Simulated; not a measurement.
# Cost against accuracy in the optics of VCl2O (model structure), part 2 of 2

Aim: to see which settings the spectrum of VCl2O (model structure) depends on, and what each costs. The cell was made here by substitution or stacking, whether or not such a phase is known.

DFT, PBE, plane-wave PAW, default files, scalar-relativistic, independent-particle optical response without local fields.

So far. Step 5 (Coarser mesh, 10×8×1): The strongest peak stays at 4.62 eV, in 44 % of the base run's time. Step 6 (Line width, 0.3 eV): The strongest peak, at 4.62 eV before, now lies at 12.7 eV (another peak of like height takes the lead), at about the same cost.

**7. Open boundary along the normal**

Images of the sheet along the normal can still act on each other, so their distance or their coupling is changed.

Input file input.yaml:

```yaml
crystal:
  lattice:
    - [3.4857309791, 0.0, 0.0]
    - [0.0, 3.601364572, 0.0]
    - [0.0, 0.0, 18.31]
  atoms:
    - { symbol: V, position: [0.0, 0.5, 0.5], spin: 2.0 }
    - { symbol: Cl, position: [0.4999999947, 0.5, 0.4096972822] }
    - { symbol: Cl, position: [0.5000000053, 0.5, 0.5903027178] }
    - { symbol: O, position: [0.0, 0.0, 0.5] }
  periodic: [true, true, false]
magnetization:
  spin_polarized: true
kpoints:
  mp_grid: { grid: [10, 10, 1] }
scf:
  occupations: { method: fermi_dirac, width: 0.05 }
hamiltonian:
  xc: pbe
  pseudopotentials: { kind: paw }
output:
  optics:
    e_range: [0, 20]
    de: 0.05
    sigma: 0.15
    drude_damping: 0.1
    nscf_kmesh: { grid: [18, 18, 1] }
    bands: { spectra_wanted_up_to: 20 }
```

Command:

```
$ dft run input.yaml --threads 4 --pin off --max-ram 8192MiB --backend cpu --events-out ev --progress --plain --runs-dir out
```

Numbers of over 12 decimals in the logs are rounded to 6 here.

Output:

```text
[...]
Crystal: 4 atoms, lattice volume = 381.796 Å³
Basis set: ecut = 420 eV, 7423 PW (Γ)
Bands: 22, of which v1, the nominal top of the filled ones, is band 17 counted from 1 (16 counted from 0)
[...]
k-points: 36 of 100
[...]
SCF 1 converged in 15 iterations: F = -5642.766925 eV  dr2 = 1.39e-13
[...]
SCF converged after 15 iterations
Magnetization: 1.0000 μB (17.0000 up, 16.0000 down)
[...]
Free energy (F): -5642.766925 eV
[...]
Fermi energy:    -6.344706 eV
[...]
(head of the table of spectra)
# intraband_term = drude
# n_periodic_directions = 2
[...]
# eps1_interband_at_0_completed(xx yy zz) = 2.115104 3.282193 1.844884
# k_sum = mesh_cells
# eps2_relative_error = 0.0019
# drude_weight_relative_error = 0.0096
# eps1_interband_at_0_relative_error = 0.0037
# f_sum_interband_n_eff(xx yy zz) = 21.312001 21.943365 21.314230
# f_sum_interband_n_eff_momentum_only(xx yy zz) = 23.723353 23.723791 23.687076
# fermi_ev = -6.352110
# fermi_mp_grid = 18 18 1
# fermi_mp_shift = 0 0 0
# occupation_method = fermi_dirac
# smearing_width_ev = 5e-2
# drude_damping_ev = 1e-1
[...]
# drude_plasma_energy_ev(xx yy zz) = 0.471300 0.899193 0.000000
# f_sum_intraband_n_eff(xx yy zz) = 0.061505 0.223884 0.000000
# f_sum_n_eff(xx yy zz) = 21.373506 22.167248 21.314230 of n_electrons = 33.000000
```

Wall time 4 min (4 threads of Intel Xeon Platinum 8488C (Sapphire Rapids), shared host); peak memory 6.1 GiB; 13 min of CPU time.

Numbers from this step:

- absolute magnetization: 1.312 μB
- site moments: 0.7803, -0.009114, -0.009114, -0.09571 μB
- strongest absorbance peak: 4.615 eV
- peak absorbance: 14.70 %
- bands summed: 127
- spectra valid up to: 28.47 eV
- program's estimate of the k-sum error in Im epsilon: 0.19 %

The absorbance of the free sheet, E ∥ x has structure finer than the step of the table below, so its rows give means over 1 eV, whole bins alone (the curve runs from 0.3 to 20 eV). Peaks (eV: height): base run 4.6: 14.7, 6.3: 6.43, 9.4: 5.24, 11.2: 11.6, 12.6: 13.7, 16.2: 11.2, 19.4: 5.00; open boundary along the normal 4.6: 14.7, 6.3: 6.43, 9.4: 5.41, 11.2: 11.8, 13.8: 14.0, 16.2: 10.7, 19.4: 4.59.

The runs together, line E ∥ x. Table of absorbance of the free sheet, E ∥ x by photon energy; means over each step:

```tsv
photon energy (eV)	base run (%)	open boundary along the normal (%)
1	0.207	0.207
2	1.63	1.63
3	3.07	3.07
4	6.76	6.76
5	8.78	8.78
6	5.53	5.53
7	5.32	5.32
8	3.34	3.34
9	3.21	3.22
10	4.51	4.44
11	9.75	9.72
12	10.3	10.6
13	12.6	12.3
14	12.3	12.2
15	8.75	9.00
16	8.89	8.68
17	4.80	4.81
18	2.87	2.97
19	3.51	3.56
```

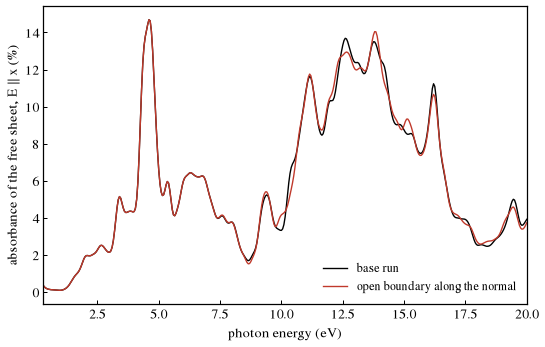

Absorbance of the free sheet, E ∥ x, plotted against photon energy.

The strongest peak stays at 4.62 eV, at 2.2 times the base run's time.

**8. Uniaxial strain, x -2.0 %**

How does the response follow a deformation of the cell?

input.yaml, as its differences from that of step 7:

```diff
@@ -2,3 +2,3 @@
   lattice:
-    - [3.4857309791, 0.0, 0.0]
+    - [3.4160163595, 0.0, 0.0]
     - [0.0, 3.601364572, 0.0]
@@ -10,3 +10,2 @@
     - { symbol: O, position: [0.0, 0.0, 0.5] }
-  periodic: [true, true, false]
 magnetization:
```

Output:

```text
[...]
Crystal: 4 atoms, lattice volume = 225.255 Å³
Basis set: ecut = 420 eV, 4391 PW (Γ)
Bands: 22, of which v1, the nominal top of the filled ones, is band 17 counted from 1 (16 counted from 0)
[...]
k-points: 36 of 100
[...]
SCF 1 converged in 14 iterations: F = -5642.753051 eV  dr2 = 2.32e-13
[...]
SCF converged after 14 iterations
Magnetization: 1.0000 μB (17.0000 up, 16.0000 down)
[...]
Free energy (F): -5642.753051 eV
[...]
Fermi energy:    -2.471609 eV
[...]
(head of the table of spectra)
# intraband_term = drude
# n_periodic_directions = 2
[...]
# eps1_interband_at_0_completed(xx yy zz) = 2.815078 4.634801 2.418436
# k_sum = mesh_cells
# eps2_relative_error = 0.0018
# drude_weight_relative_error = 0.0081
# eps1_interband_at_0_relative_error = 0.0037
# f_sum_interband_n_eff(xx yy zz) = 21.246925 21.858055 21.244077
# f_sum_interband_n_eff_momentum_only(xx yy zz) = 23.650082 23.651686 23.632806
# fermi_ev = -2.480514
# fermi_mp_grid = 18 18 1
# fermi_mp_shift = 0 0 0
# occupation_method = fermi_dirac
# smearing_width_ev = 5e-2
# drude_damping_ev = 1e-1
[...]
# drude_plasma_energy_ev(xx yy zz) = 0.639654 1.272291 0.000000
# f_sum_intraband_n_eff(xx yy zz) = 0.066842 0.264444 0.000000
# f_sum_n_eff(xx yy zz) = 21.313767 22.122499 21.244077 of n_electrons = 33.000000
```

Run time: 1.7 min. Hardware: 4 threads; peak memory 3.6 GiB; 5.5 min of CPU time.

Read-outs, printed or worked out from the files:

| Property | Result |
| --- | --- |
| absolute magnetization | 1.294 μB |
| site moments | 0.7718, -0.004545, -0.004545, -0.09406 μB |
| strongest absorbance peak | 4.784 eV |
| peak absorbance | 15.00 % |
| bands summed | 93 |
| spectra valid up to | 27.46 eV |
| program's estimate of the k-sum error in Im epsilon | 0.18 % |
| electrons in the f-sum | 21.31 |

The atoms keep their fractional positions in the strained cell; they aren't relaxed.

The absorbance of the free sheet, E ∥ x has structure finer than the step of the table below, so its rows give means over 1 eV, whole bins alone (the curve runs from 0.3 to 20 eV). Peaks (eV: height): base run 4.6: 14.7, 6.3: 6.43, 9.4: 5.24, 11.2: 11.6, 12.6: 13.7, 16.2: 11.2, 19.4: 5.00; uniaxial strain, x -2.0 % 4.8: 15.0, 6.4: 6.44, 9.4: 4.97, 11.2: 11.6, 12.6: 14.8, 16.5: 10.8, 19.4: 5.02.

The runs together, line E ∥ x. Table of absorbance of the free sheet, E ∥ x by photon energy; means over each step:

```tsv
photon energy (eV)	base run (%)	uniaxial strain, x -2.0 % (%)
1	0.207	0.144
2	1.63	1.61
3	3.07	3.15
4	6.76	5.22
5	8.78	10.3
6	5.53	5.40
7	5.32	5.81
8	3.34	3.66
9	3.21	3.57
10	4.51	4.31
11	9.75	9.55
12	10.3	10.5
13	12.6	13.1
14	12.3	12.4
15	8.75	8.77
16	8.89	8.41
17	4.80	6.26
18	2.87	3.33
19	3.51	3.45
```

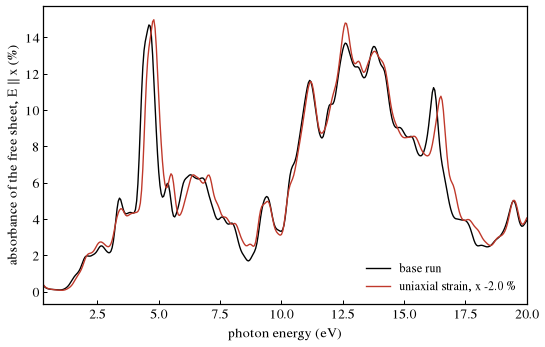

Absorbance of the free sheet, E ∥ x, plotted against photon energy.

The strongest peak goes from 4.62 to 4.78 eV, at about the same cost.

**9. Runs side by side**

Times are for 4 threads of Intel Xeon Platinum 8488C (Sapphire Rapids), shared host. The runs compared:

```tsv
no.	run	strongest absorbance peak (eV)	time	memory (GiB)
1	spectrum	4.615	1.8 min	3.7
2	biaxial strain, x -2.0 %, y -2.0 %	4.813	1.8 min	3.6
3	coarser mesh, 10×8×1	4.615	46 s	1.8
4	line width, 0.3 eV	12.67	1.8 min	3.7
5	open boundary along the normal	4.615	4 min	6.1
6	uniaxial strain, x -2.0 %	4.784	1.7 min	3.6
```

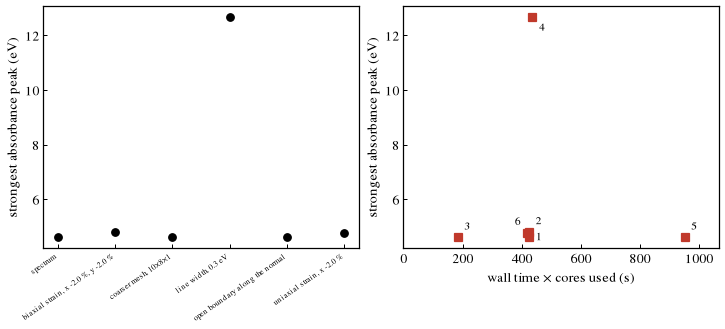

The series as plots; the last panel sets the first result against cost, with the runs numbered as in the table.

**10. Results**

```json
{
 "strongest absorbance peak": "4.62 eV",
 "peak absorbance": "14.7 %"
}
```

What this shows: In the base run the highest peak of the absorbance, the carriers’ rise at the lowest energies apart, is 14.7 % of normally incident light, at 4.62 eV (E ∥ x, up to 20 eV). The carriers' damping of 0.1 eV is typed, not computed; it shapes the response at the lowest energies. The magnetic state comes from one start and need not be the lowest. In the base run the cell is 18.3 Å high, and the in-plane polarisability is (ε − 1) times that height over 4π; a run in another cell uses its own height. Bands touch or overlap by little at this level, so the carriers are few and their weight hangs on smearing, mesh and functional. The Fermi-Dirac width of 0.05 eV acts as an electron temperature of 580 K in the carriers' term. Besides steps told in other documents, this task had 1 run with a known fault of program or setting; those not told in a step above aren't shown.

[Logs are printed without paths, hosts, clocks, repeated set-up lines and the standing remarks that a program may print on its own settings, such as how far it seeks lower states.]

[Hosts, paths, dates, database ids (printed as entryN), source tags and the programs' standing remarks are cut or masked in the printed files.]
